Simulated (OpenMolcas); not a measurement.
# Run report: Cu³⁺, multiconfigurational calculation

- system: Cu³⁺, among 4 point charges of −2.5 e at 1.75 Å, tetrahedron (Td), whose field is part of the energies.
- method: state-averaged CASSCF, active space 8 electrons in the shell 3d, basis ANO-RCC-VTZP, DKH2 scalar Hamiltonian, spin-orbit coupling by RASSI with atomic mean-field integrals (OpenMolcas)

Input:
```
&GATEWAY
Coord
1

Cu 0.0 0.0 0.0
Basis=ANO-RCC-VTZP
Group=NoSym
NoMove
AngMom=0.0 0.0 0.0
AMFI
XField
4 Angstrom 0
1.010363 1.010363 1.010363 -2.500000
1.010363 -1.010363 -1.010363 -2.500000
-1.010363 1.010363 -1.010363 -2.500000
-1.010363 -1.010363 1.010363 -2.500000
&SEWARD
&RASSCF
FileOrb=start.orb
Symmetry=1
Spin=3
nActEl=8 0 0
Inactive=9
Ras2=5
CIRoot=10 10 1
SDav=10
CIMx=300
Iter=120 100
PrWF=0.3
OrbListing=Nothing
MaxOrb=0
>>> COPY $Project.JobIph JOB001
&RASSCF
FileOrb=start.orb
Symmetry=1
Spin=1
nActEl=8 0 0
Inactive=9
Ras2=5
CIRoot=15 15 1
SDav=15
CIMx=300
Iter=120 100
PrWF=0.3
OrbListing=Nothing
MaxOrb=0
>>> COPY $Project.JobIph JOB002
&RASSI
NrOfJobIphs=2 10 15
1 2 3 4 5 6 7 8 9 10
1 2 3 4 5 6 7 8 9 10 11 12 13 14 15
IphNames
JOB001
JOB002
EJob
SpinOrbit
DIPRint=1.0
SOCoupling=1000.0
Subsets=2
Property=9
'ANGMOM' 1 'ANGMOM' 2 'ANGMOM' 3 'MLTPL  1' 1 'MLTPL  1' 2 'MLTPL  1' 3
'AMFI' 1 'AMFI' 2 'AMFI' 3
SOProperty=3
'ANGMOM' 1 'ANGMOM' 2 'ANGMOM' 3
```

The file start.orb holds starting orbitals from an earlier step. A driver script formed the levels outside the program, from RASSI's spin-orbit matrix and the active-space energies, averaged over the components of each term or state.

Launched with:
```bash
OMP_NUM_THREADS=1 MOLCAS_MEM=1689 MOLCAS_PROJECT=a pymolcas a.inp > a.log  # once for each step of the input, in one work folder
```

Log (extracts):
```
--- SEWARD ---
Basis set label: CU.ANO-RCC...6S5P3D2F1G.

      Electronic valence basis set:
      ------------------
      Associated Effective Charge  29.000000 au
      Associated Actual Charge     29.000000 au
      Nuclear Model: Point charge

      Shell  nPrim  nBasis  Cartesian Spherical Contaminant
         s      21       6        X
         p      15       5        X
         d      10       3                 X
         f       6       2                 X
         g       4       1                 X
                  Relativistic Douglas-Kroll-Hess integrals:
                    - DKH order of Hamiltonian: 2
                    - DKH order of Properties : 0
                  Atomic mean-field integrals
--- RASSCF ---
Wave function specifications:
      -----------------------------

      Number of closed shell electrons          18
      Number of electrons in active shells       8
      Max number of holes in RAS1 space          0
      Max nr of electrons in RAS3 space          0
      Number of inactive orbitals                9
      Number of active orbitals                  5
      Number of secondary orbitals              45
      Spin quantum number                      1.0
      State symmetry                             1
Orbital specifications:
      -----------------------

      Symmetry species                           1
                                                 a
      Frozen orbitals                            0
      Inactive orbitals                          9
      Active orbitals                            5
      RAS1 orbitals                              0
      RAS2 orbitals                              5
      RAS3 orbitals                              0
      Secondary orbitals                        45
      Deleted orbitals                           0
      Number of basis functions                 59
      Number of CSFs                            10
      Number of root(s) required                10
      Iter CI   SX   CI       RASSCF       Energy    max ROT     max BLB   max BLB  Level Ln srch  Step   QN
          iter iter root      energy       change     param      element    value   shift minimum  type update
 Nr of preliminary CI iterations:   1
      Total energies have been shifted. Add                -1000.00 au
        1   1   11    0  -659.55631101    0.00E+00  -1.54E-01*  13  30 1  7.51E-01*  0.00   0.00    SX    NO
        2   1   13    0  -659.91633546   -3.60E-01*  5.24E-02    7  21 1  4.60E-01*  0.26   0.00    SX    NO
        3   1   13    0  -659.99267298   -7.63E-02*  5.03E-02    8  22 1 -2.47E-01*  0.00   0.00    SX    NO
        4   1   13    0  -660.01167312   -1.90E-02*  3.59E-02    9  23 1  1.92E-01*  0.17   0.00    SX    NO
        5   1   13    0  -660.02413362   -1.25E-02*  1.39E-02    9  23 1 -1.39E-01*  0.00   0.58    LS   YES
        6   1   11    0  -660.03714875   -1.30E-02* -1.03E-03    8  22 1 -9.73E-03*  0.06   1.07    QN   YES
        7   1    9    0  -660.03721698   -6.82E-05* -2.68E-04   13  22 1 -5.84E-04*  0.06   1.05    QN   YES
        8   1    8    0  -660.03721789   -9.13E-07*  8.68E-05   10  23 1 -1.56E-04*  0.06   1.29    QN   YES
        9   1    5    0  -660.03721795   -6.57E-08*  2.04E-06    6  17 1 -1.29E-05   0.06   1.02    QN   YES
       10   1    3    0  -660.03721795   -1.26E-10   2.56E-07   10  27 1 -1.17E-06   0.06   1.10    QN   YES
      Convergence after 10 iterations
       11   1    3    0  -660.03721795   -4.32E-12   2.56E-07   12  29 1  3.26E-07   0.06   1.10    QN   YES
      Natural orbitals and occupation numbers for root  1
      sym 1:   1.096285   1.096285   1.903715   1.903715   2.000000
      Natural orbitals and occupation numbers for root  2
      sym 1:   2.000000   1.904119   1.095881   1.095881   1.904119
      Natural orbitals and occupation numbers for root  3
      sym 1:   2.000000   1.173870   1.826130   1.173870   1.826130
::    RASSCF root number  1 Total energy:  -1660.07247307
::    RASSCF root number  2 Total energy:  -1660.07247307
::    RASSCF root number  3 Total energy:  -1660.07247307
::    RASSCF root number  4 Total energy:  -1660.06621826
::    RASSCF root number  5 Total energy:  -1660.06621826
::    RASSCF root number  6 Total energy:  -1660.06621826
::    RASSCF root number  7 Total energy:  -1660.05853168
::    RASSCF root number  8 Total energy:  -1659.96585795
::    RASSCF root number  9 Total energy:  -1659.96585795
::    RASSCF root number 10 Total energy:  -1659.96585795
--- RASSCF ---
Wave function specifications:
      -----------------------------

      Number of closed shell electrons          18
      Number of electrons in active shells       8
      Max number of holes in RAS1 space          0
      Max nr of electrons in RAS3 space          0
      Number of inactive orbitals                9
      Number of active orbitals                  5
      Number of secondary orbitals              45
      Spin quantum number                      0.0
      State symmetry                             1
Orbital specifications:
      -----------------------

      Symmetry species                           1
                                                 a
      Frozen orbitals                            0
      Inactive orbitals                          9
      Active orbitals                            5
      RAS1 orbitals                              0
      RAS2 orbitals                              5
      RAS3 orbitals                              0
      Secondary orbitals                        45
      Deleted orbitals                           0
      Number of basis functions                 59
      Number of CSFs                            15
      Number of root(s) required                15
      Iter CI   SX   CI       RASSCF       Energy    max ROT     max BLB   max BLB  Level Ln srch  Step   QN
          iter iter root      energy       change     param      element    value   shift minimum  type update
 Nr of preliminary CI iterations:   1
      Total energies have been shifted. Add                -1000.00 au
        1   1   11    0  -659.93858029    0.00E+00   3.32E-03   11  28 1 -1.13E-02*  0.06   0.00    SX    NO
        2   1   11    0  -659.93869235   -1.12E-04* -1.29E-03    8  22 1 -8.87E-03*  0.05   0.00    SX    NO
        3   1   11    0  -659.93870841   -1.61E-05* -1.15E-03    8  22 1  5.53E-03*  0.06   0.00    SX    NO
        4   1   10    0  -659.93871755   -9.14E-06* -8.84E-04    8  22 1 -4.60E-03*  0.05   0.00    SX    NO
        5   1   10    0  -659.93872311   -5.56E-06* -3.89E-04    8  22 1  3.58E-03*  0.06   0.56    LS   YES
        6   1    6    0  -659.93873225   -9.14E-06*  6.02E-06    6  17 1  2.50E-05   0.05   1.00    QN   YES
        7   1    5    0  -659.93873225   -8.41E-10   2.13E-06    6  17 1  5.91E-06   0.05   1.29    QN   YES
      Convergence after  7 iterations
        8   1    5    0  -659.93873225   -5.34E-11   2.13E-06   11  21 1 -4.91E-07   0.05   1.29    QN   YES
      Natural orbitals and occupation numbers for root  1
      sym 1:   1.478796   1.517460   1.546084   1.457702   1.999958
      Natural orbitals and occupation numbers for root  2
      sym 1:   1.999566   1.578114   1.485769   1.502331   1.434219
      Natural orbitals and occupation numbers for root  3
      sym 1:   1.548675   1.530978   1.454157   1.466213   1.999977
::    RASSCF root number  1 Total energy:  -1659.98514697
::    RASSCF root number  2 Total energy:  -1659.98514697
::    RASSCF root number  3 Total energy:  -1659.98514697
::    RASSCF root number  4 Total energy:  -1659.98188507
::    RASSCF root number  5 Total energy:  -1659.98188507
::    RASSCF root number  6 Total energy:  -1659.93823968
::    RASSCF root number  7 Total energy:  -1659.93823968
::    RASSCF root number  8 Total energy:  -1659.93823968
::    RASSCF root number  9 Total energy:  -1659.93443402
::    RASSCF root number 10 Total energy:  -1659.93443402
::    RASSCF root number 11 Total energy:  -1659.93443402
::    RASSCF root number 12 Total energy:  -1659.93440432
::    RASSCF root number 13 Total energy:  -1659.93440432
::    RASSCF root number 14 Total energy:  -1659.93310076
::    RASSCF root number 15 Total energy:  -1659.74184217
--- RASSI ---
SPIN-FREE ENERGIES:
  (Shifted by EMIN (a.u.) =      -1660.0724730688)

 SF State       Relative EMIN(au)   Rel lowest level(eV)    D:o, cm**(-1)      L_eff

     1             0.0000000000        0.0000000000              0.0000         3.0
     2             0.0000000000        0.0000000000              0.0000         3.0
     3             0.0000000000        0.0000000000              0.0000         3.0
     4             0.0062548045        0.1702019008           1372.7709         3.0
     5             0.0062548045        0.1702019008           1372.7709         3.0
     6             0.0062548045        0.1702019008           1372.7709         3.0
     7             0.0139413861        0.3793644406           3059.7806         3.0
    11             0.0873260967        2.3762641461          19165.8629         2.0
    12             0.0873260967        2.3762641461          19165.8629         2.0
    13             0.0873260967        2.3762641461          19165.8629         2.0
    14             0.0905879946        2.4650249105          19881.7667         2.1
    15             0.0905879946        2.4650249105          19881.7667         2.1
    10             0.1066151143        2.9011450542          23399.3129         1.0
     8             0.1066151143        2.9011450542          23399.3129         1.0
     9             0.1066151143        2.9011450542          23399.3129         1.0
    16             0.1342333907        3.6526766419          29460.8239         4.0
    17             0.1342333907        3.6526766419          29460.8239         4.0
    18             0.1342333907        3.6526766419          29460.8239         4.0
    19             0.1380390529        3.7562339858          30296.0703         4.0
    20             0.1380390529        3.7562339858          30296.0703         4.0
    21             0.1380390529        3.7562339858          30296.0703         4.0
    22             0.1380687508        3.7570421054          30302.5882         4.0
    23             0.1380687508        3.7570421054          30302.5882         4.0
    24             0.1393723120        3.7925138128          30588.6868         4.0
    25             0.3306308948        8.9969249838          72565.0938         0.0
     Dipole printing threshold changed to   1.00000000E+00

++ Dipole transition strengths (spin-free states):
   -----------------------------------------------
     for osc. strength at least  1.00000000E+00

  ( Max oscillator strength is only    3.5530232525036402E-007 )
--
Eigenvalues of complex Hamiltonian:
   -----------------------------------
  (Shifted by EMIN (a.u.) =      -1660.0724730688)

 SO State       Relative EMIN(au)   Rel lowest level(eV)    D:o, cm**(-1)     J-value

     1            -0.0062276304        0.0000000000              0.0000         3.2
     2            -0.0047441502        0.0403675520            325.5863         3.1
     3            -0.0047441502        0.0403675520            325.5863         3.5
     4            -0.0047441502        0.0403675520            325.5863         2.8
     5            -0.0029175124        0.0900728998            726.4869         2.8
     6            -0.0029175124        0.0900728998            726.4869         3.4
     7            -0.0001648249        0.1649773420           1330.6320         2.8
     8            -0.0001648249        0.1649773420           1330.6320         2.8
     9            -0.0001648249        0.1649773420           1330.6320         3.2
    10             0.0066016001        0.3491011465           2815.6906         2.5
    11             0.0066016001        0.3491011465           2815.6906         2.4
    12             0.0066016001        0.3491011465           2815.6906         2.4
    13             0.0068051909        0.3546411342           2860.3737         2.9
    14             0.0068051909        0.3546411342           2860.3737         2.2
    15             0.0068051909        0.3546411342           2860.3737         2.2
    16             0.0082952188        0.3951868603           3187.3970         2.4
    17             0.0106205897        0.4584634241           3697.7569         2.0
    18             0.0106205897        0.4584634241           3697.7569         1.2
    19             0.0171465087        0.6360427259           5130.0306         2.0
    20             0.0171465087        0.6360427259           5130.0306         1.6
    21             0.0171465087        0.6360427259           5130.0306         2.0
    22             0.0860904783        2.5121037128          20261.4829         1.8
    23             0.0860904783        2.5121037128          20261.4829         1.8
    24             0.0860904783        2.5121037128          20261.4829         1.0
    25             0.0887802814        2.5852969840          20851.8264         1.1
    26             0.0887802814        2.5852969840          20851.8264         2.0
    27             0.1063703040        3.0639458840          24712.3901         1.8
    28             0.1063703040        3.0639458840          24712.3901         1.1
    29             0.1063703040        3.0639458840          24712.3901         1.8
    30             0.1068268593        3.0763693871          24812.5925         1.8
    31             0.1068268593        3.0763693871          24812.5925         1.3
    32             0.1086512172        3.1260126948          25212.9927         0.7
    33             0.1086512172        3.1260126948          25212.9927         0.9
    34             0.1086512172        3.1260126948          25212.9927         0.7
    35             0.1102346018        3.1690987822          25560.5055         0.0
    36             0.1343671404        3.8257786131          30856.9855         3.5
    37             0.1343671404        3.8257786131          30856.9855         3.0
    38             0.1343671404        3.8257786131          30856.9855         3.0
    39             0.1381562994        3.9288868813          31688.6098         3.8
    40             0.1381562994        3.9288868813          31688.6098         3.8
    41             0.1381562994        3.9288868813          31688.6098         1.6
Weights of the five most important spin-orbit-free states for each spin-orbit state.

 SO State  Total energy (au)           Spin-free states, spin, and weights
 -------------------------------------------------------------------------------------------------------
    1        -0.006228       3 1.0  0.3331    1 1.0  0.3331    2 1.0  0.3331   24 0.0  0.0008   10 1.0  0.0000
    2        -0.004744       2 1.0  0.2979    3 1.0  0.2903    1 1.0  0.2713    5 1.0  0.0674    4 1.0  0.0374
    3        -0.004744       3 1.0  0.3777    1 1.0  0.3239    2 1.0  0.1580    6 1.0  0.0679    4 1.0  0.0541
    4        -0.004744       2 1.0  0.4036    1 1.0  0.2643    3 1.0  0.1916    5 1.0  0.0546    4 1.0  0.0482
    5        -0.002918       3 1.0  0.3866    5 1.0  0.2007    6 1.0  0.1999    2 1.0  0.1055    1 1.0  0.0909
    6        -0.002918       1 1.0  0.2977    2 1.0  0.2831    4 1.0  0.2620    6 1.0  0.0774    5 1.0  0.0766
    7        -0.000165       3 1.0  0.2858    4 1.0  0.1762    1 1.0  0.1486    2 1.0  0.1386    6 1.0  0.0991
    8        -0.000165       3 1.0  0.2856    4 1.0  0.1761    2 1.0  0.1485    1 1.0  0.1389    5 1.0  0.0947
    9        -0.000165       2 1.0  0.2859    1 1.0  0.2855    5 1.0  0.1806    6 1.0  0.1717    7 1.0  0.0639
   10         0.006602       7 1.0  0.2178    2 1.0  0.2042    1 1.0  0.2039    5 1.0  0.1845    6 1.0  0.1764
   11         0.006602       7 1.0  0.2178    3 1.0  0.2028    5 1.0  0.1847    4 1.0  0.1764    2 1.0  0.1046
   12         0.006602       7 1.0  0.2178    3 1.0  0.2053    6 1.0  0.1847    4 1.0  0.1844    1 1.0  0.1035
```

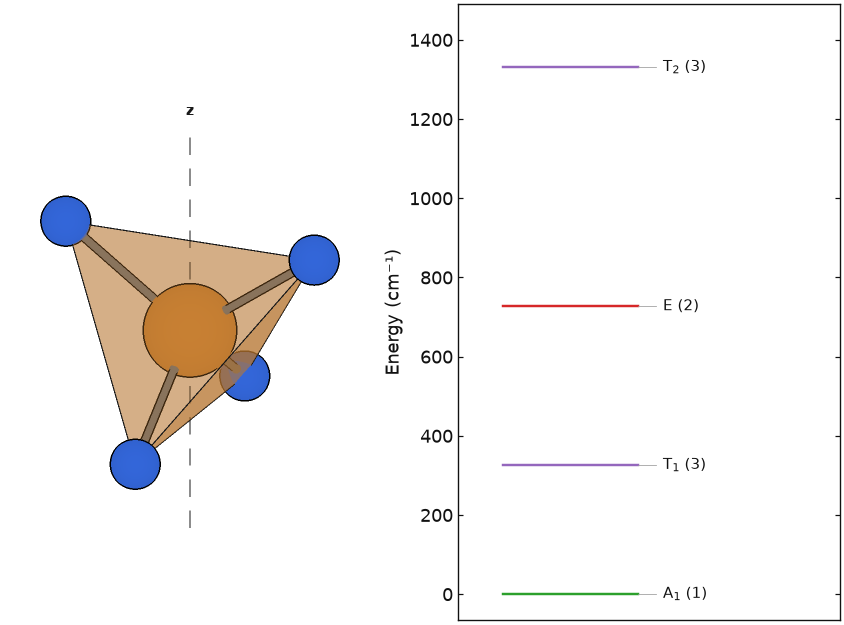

Figure 1. Cu³⁺ (3d⁸) among 4 point charges of −2.5 e at 1.75 Å, arranged as: tetrahedron (Td), with its levels. Labels give the representation in O, Td, D4 or D3 as the site allows (double group for half-integer spin) where it could be assigned and, in brackets, the degeneracy; spin-free states, where drawn, share the zero of the spin-orbit levels. The ground level is A₁, non-degenerate, 100 % from states of spin multiplicity 3. The next level lies at 326 cm⁻¹ (T₁).

Results in brief:

- outcome: converged
- energy of the lowest spin-free term: −1660.07247 hartree
- energy of the lowest spin-orbit level: −1660.07870 hartree
- largest spread among components of a term: 0.0 cm⁻¹
- hardware: 1 thread of Arm Neoverse V1, 24 GiB of memory available, shared host
- wall time: 6.3 s

Remarks:

Without dynamic correlation the splittings between terms come out too large, often by 20 to 50 %. To bear in mind: point charges lack covalency, field too small at true ligand charges.
